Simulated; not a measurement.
**Run report: HF, geometry relaxation**

System: HF.
Method: RKS PBE0-D4/def2-TZVP.

Figures and captions count atoms from 1; the log counts them from 0 in places.

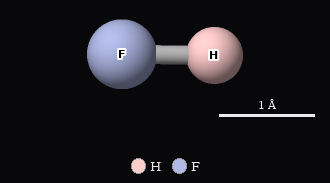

*The starting structure (ball-and-stick view, seen at a tilt).*

Bond lengths as drawn: F–H 0.98 Å.

### Input
```yaml
crystal:
  periodic: [false, false, false]
  atoms:
    - {symbol: H, position_ang: [0.279567, -0.078056, 1.475581]}
    - {symbol: F, position_ang: [0.546052, -0.791408, 2.088038]}
basis:
  gaussian: {orbitals: def2-TZVP}
hamiltonian: {xc: pbe0, dispersion: d4}
relax: {f_tol: 0.005, max_steps: 200}
```

Run on 8 threads of Arm Neoverse V1, 23 GiB of memory available, shared host.

Run as:
```bash
dft run in.yaml --threads 8 --pin off --events-out ev --progress --plain --max-ram 19148MiB
```

### What the program printed
```
Functional definition: PBE0
  name "PBE0"
  cite "Adamo & Barone, J. Chem. Phys. 110, 6158 (1999) doi:10.1063/1.478522"
  cite "Perdew, Burke & Ernzerhof, Phys. Rev. Lett. 77, 3865 (1996) doi:10.1103/PhysRevLett.77.3865"
  parent pbe
  parameter a = 0.25
  parameter kappa = 0.804
  parameter beta = 0.06672455060314922
  exchange = (1 - a)*pbe_x(kappa = kappa, mu = beta*pi^2/3) + a*exact_x
  correlation = pbe_c(beta = beta)
200 factors; their error is unknown
mean field evaluation 1: about -2730.3141 eV, gradient 3.1e1 eV
mean field evaluation 2: about -2728.7996 eV, gradient 4.7e1 eV
mean field evaluation 4: about -2731.7024 eV, gradient 1.6e-1 eV
mean field evaluation 8: about -2731.7150 eV, gradient 1.5e-3 eV
mean field -2731.71495082 eV, -100.3886728198 hartree, gradient 7.0e-6 eV, S^2 0.000000; 0 other end points of the search recorded, 0 dependent functions left out
the calculation of the forces begins
reference -2731.71495998 eV, -100.3886731564 hartree; 5, 5 occupied and 32, 32 virtual orbitals, 200 factors
relax step   1: F+E_penalty+E_count = -2731.71648283 eV  Δ(F+E_penalty+E_count) = +0.000e0 eV  max|allowed force component| = 2.069e0 eV/Å  Δτ_max = 0.0000 Å  (21 SCF iters, accepted)
these checks for a lower state are left out or cut short: starts, cluster_reference, orbital_swaps, neighbouring_geometries, increment
200 factors; their error is unknown
mean field evaluation 16: about -2731.7963 eV, gradient 1.8e-1 eV
mean field -2731.79630986 eV, -100.3916627094 hartree, gradient 2.5e-5 eV, S^2 0.000000; 0 other end points of the search recorded, 0 dependent functions left out
the calculation of the forces begins
reference -2731.79631850 eV, -100.3916630267 hartree; 5, 5 occupied and 32, 32 virtual orbitals, 200 factors
relax step   2: F+E_penalty+E_count = -2731.79782759 eV  Δ(F+E_penalty+E_count) = -8.134e-2 eV  max|allowed force component| = 5.714e-1 eV/Å  Δτ_max = 0.0218 Å  (24 SCF iters, accepted)
these checks for a lower state are left out or cut short: starts, cluster_reference, orbital_swaps, neighbouring_geometries, increment
200 factors; their error is unknown
mean field -2731.80155688 eV, -100.3918555338 hartree, gradient 2.5e-5 eV, S^2 0.000000; 0 other end points of the search recorded, 0 dependent functions left out
the calculation of the forces begins
reference -2731.80156529 eV, -100.3918558427 hartree; 5, 5 occupied and 32, 32 virtual orbitals, 200 factors
relax step   3: F+E_penalty+E_count = -2731.80306946 eV  Δ(F+E_penalty+E_count) = -5.242e-3 eV  max|allowed force component| = 9.696e-2 eV/Å  Δτ_max = 0.0079 Å  (25 SCF iters, accepted)
these checks for a lower state are left out or cut short: starts, cluster_reference, orbital_swaps, neighbouring_geometries, increment
200 factors; their error is unknown
mean field evaluation 32: about -2731.8016 eV, gradient 1.9e-1 eV
mean field -2731.80158106 eV, -100.3918564224 hartree, gradient 2.5e-5 eV, S^2 0.000000; 0 other end points of the search recorded, 0 dependent functions left out
the calculation of the forces begins
reference -2731.80158953 eV, -100.3918567336 hartree; 5, 5 occupied and 32, 32 virtual orbitals, 200 factors
relax step   4: F+E_penalty+E_count = -2731.80309500 eV  Δ(F+E_penalty+E_count) = -2.554e-5 eV  max|allowed force component| = 8.705e-2 eV/Å  Δτ_max = 0.0021 Å  (25 SCF iters, accepted)
these checks for a lower state are left out or cut short: starts, cluster_reference, orbital_swaps, neighbouring_geometries, increment
200 factors; their error is unknown
mean field -2731.80169996 eV, -100.3918607920 hartree, gradient 2.5e-5 eV, S^2 0.000000; 0 other end points of the search recorded, 0 dependent functions left out
the calculation of the forces begins
reference -2731.80170840 eV, -100.3918611021 hartree; 5, 5 occupied and 32, 32 virtual orbitals, 200 factors
relax step   5: F+E_penalty+E_count = -2731.80321326 eV  Δ(F+E_penalty+E_count) = -1.183e-4 eV  max|allowed force component| = 2.432e-4 eV/Å  Δτ_max = 0.0010 Å  (25 SCF iters, accepted)
200 factors; their error is unknown
mean field evaluation 64: about -2731.8017 eV, gradient 6.9e-6 eV
```

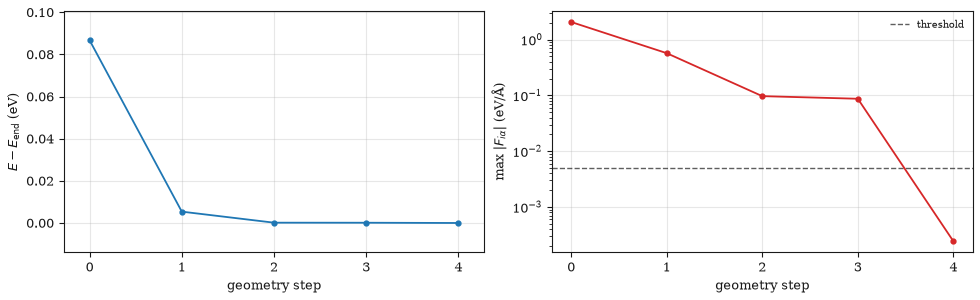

*Progress of the relaxation, step by step (the first geometry is step 0 here and step 1 in the log).*

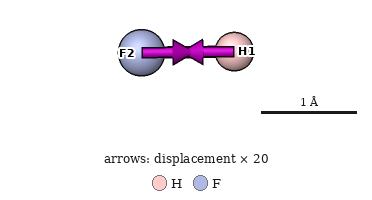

*The starting structure with the displacements as pink arrows, magnified 20 times (ball-and-stick view, seen at a tilt). The two geometries are laid on each other by the best rigid fit.*

After 4 geometry steps the energy has fallen by 0.087 eV. The largest force component goes from 2.1 to 0.00024 eV/Å. The largest moves after the best rigid fit, 0.029 Å, are those of H1 and F2. Largest moves by element: F 0.029 Å, H 0.029 Å. Among the contacts that change: H1–F2 0.977 → 0.920 Å. (Atoms are counted from 1 in the order of the input.)

```
mean field -2731.80169996 eV, -100.3918607920 hartree, gradient 2.5e-5 eV, S^2 0.000000; 1 other end points of the search recorded, 0 dependent functions left out
the calculation of the forces begins
reference -2731.80170840 eV, -100.3918611021 hartree; 5, 5 occupied and 32, 32 virtual orbitals, 200 factors
Total energy: -2731.80322170 eV, -100.3919167147 hartree
Atom 0 at     0.287363    -0.098925     1.493498 Å, force     0.000091    -0.000243     0.000209 eV/Å
Atom 1 at     0.538256    -0.770539     2.070121 Å, force    -0.000091     0.000243    -0.000209 eV/Å
Dipole moment:    -0.109302     0.292591    -0.251207 e Å
```

### Trajectory as extended XYZ (Å, eV, eV/Å), 5 frames, from step=1 to step=5
```
2
Properties=species:S:1:pos:R:3:forces:R:3 step=1 energy=-2731.71648
H     0.2796   -0.0781    1.4756    0.7728  -2.0687   1.7761
F     0.5461   -0.7914    2.0880   -0.7728   2.0687  -1.7761
2
Properties=species:S:1:pos:R:3:forces:R:3 step=2 energy=-2731.79783
H     0.2855   -0.0940    1.4893    0.2134  -0.5714   0.4906
F     0.5401   -0.7755    2.0744   -0.2134   0.5714  -0.4906
2
Properties=species:S:1:pos:R:3:forces:R:3 step=3 energy=-2731.80307
H     0.2877   -0.0997    1.4942   -0.0362   0.0970  -0.0832
F     0.5380   -0.7697    2.0694    0.0362  -0.0970   0.0832
2
Properties=species:S:1:pos:R:3:forces:R:3 step=4 energy=-2731.80310
H     0.2871   -0.0982    1.4929    0.0325  -0.0871   0.0747
F     0.5385   -0.7713    2.0707   -0.0325   0.0871  -0.0747
2
Properties=species:S:1:pos:R:3:forces:R:3 step=5 energy=-2731.80321
H     0.2874   -0.0989    1.4935    0.0001  -0.0002   0.0002
F     0.5383   -0.7705    2.0701   -0.0001   0.0002  -0.0002
```

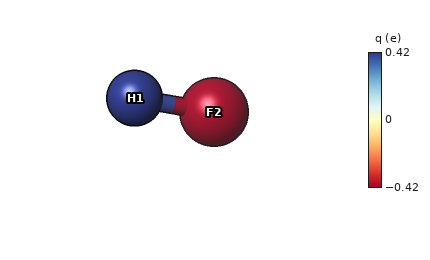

*Mulliken charges, as the colour of each atom (ball-and-stick view, seen at an oblique angle; atoms are numbered from 1 in the order of the input).*

By element: H +0.40 and F −0.40 e.

### Results in brief

```csv
quantity,value
outcome,converged
total energy,−2731.8032 eV
mean-field energy,−2731.8017 eV
dispersion energy,−0.0015 eV
SCF solution under orbital rotations,stable
largest force (length of the vector) at the end,under 0.001 eV/Å
dipole moment,1.93 D
peak memory,0.54 GiB
```

Timing: the PBE0-D4/def2-TZVP relaxation behind this (2 atoms in its input) needed 0.45 s on 8 threads of Arm Neoverse V1. The machine was shared, and the program was a development build.
